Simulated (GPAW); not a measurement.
# X-ray absorption near the Mg K edge of NaMgF₃

NaMgF₃ in the cubic space group Pm3̄m; a = 3.951 Å. The nearest neighbours of the Mg atom in question are six F at 1.98 Å. GPAW gave the spectrum, with LDA and dipole transitions into the empty bands. One of the 10 atoms of the repeated cell carries a full core hole. Each line is drawn as a Gaussian of 0.9 eV full width that widens to 3.5 eV at 25 eV.

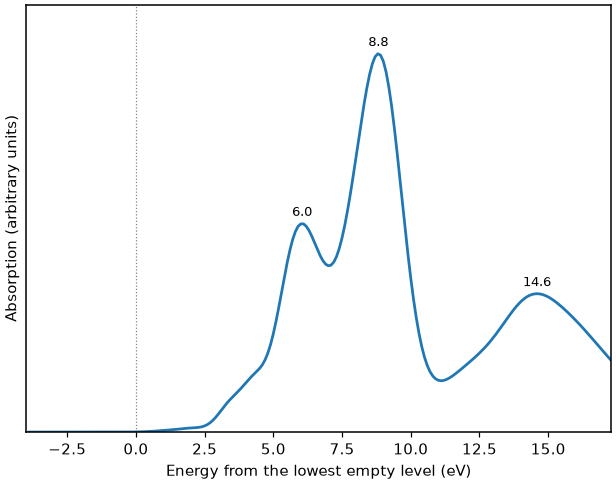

The curve peaks 8.8 eV above the lowest empty level; further maxima stand at 6.0 eV and 14.6 eV (55 % and 37 % of its height). It climbs through half its greatest height at 5.7 eV. Only 5.6 Å part a hole from its images, so a larger cell could change the shape somewhat. Whether NaMgF₃ takes this structure at room conditions isn't tested here.

Unless a measurement is named, the values are calculated.

What the underlying runs cost (GPAW, LDA, NaMgF3, cutoff 500 eV), all on 4 MPI ranks of Intel Xeon Platinum 8488C (Sapphire Rapids), shared host:

| run | atoms | k-mesh | spectrum's k-mesh | empty bands | core hole | wall time |
| --- | --- | --- | --- | --- | --- | --- |
| SCF | 5 | 6×6×6 | – | – | – | 6.2 s |
| core-level spectrum | 10 | 5×5×5 | 6×6×6 | 76 | FCH | 26 s |
